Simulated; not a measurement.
# Reflectivity of ZnSe

Stilleite (ZnSe), cubic, space group F4̄3m (No. 216); a = 5.668 Å. The program computed the response with PBE, from independent transitions between the bands, on a mesh of 6 × 6 × 6 k-points, with Gaussian lines of 0.25 eV full width. The curve follows from the dielectric function.

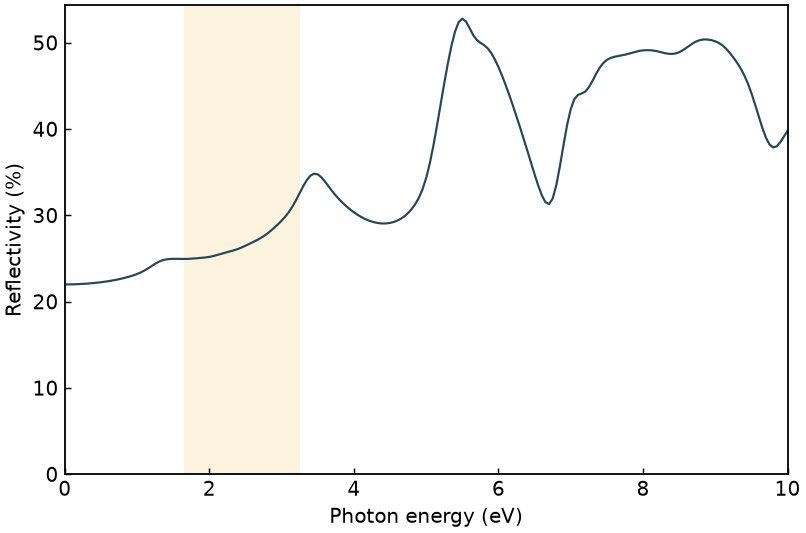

At normal incidence a surface in air reflects 22.0 % of light far below the gap, as long as the ions hold still. Visible light is shaded.

Small bumps, above all near the onset, can be left over from the k-mesh. The attraction between electron and hole is left out; it would move strength to lower energies. Local fields are left out too. Since PBE tends to underestimate gaps, a measured spectrum probably starts at higher energy, and what the run absorbs below the true gap is an error of the functional.

Cost of the run (SCF and optical response, PBE, ZnSe, 2 atoms, k-mesh 7×7×7, cutoff 420 eV, dense mesh 6×6×6): 4.1 s of wall time on 4 threads of Arm Neoverse V1, shared host.
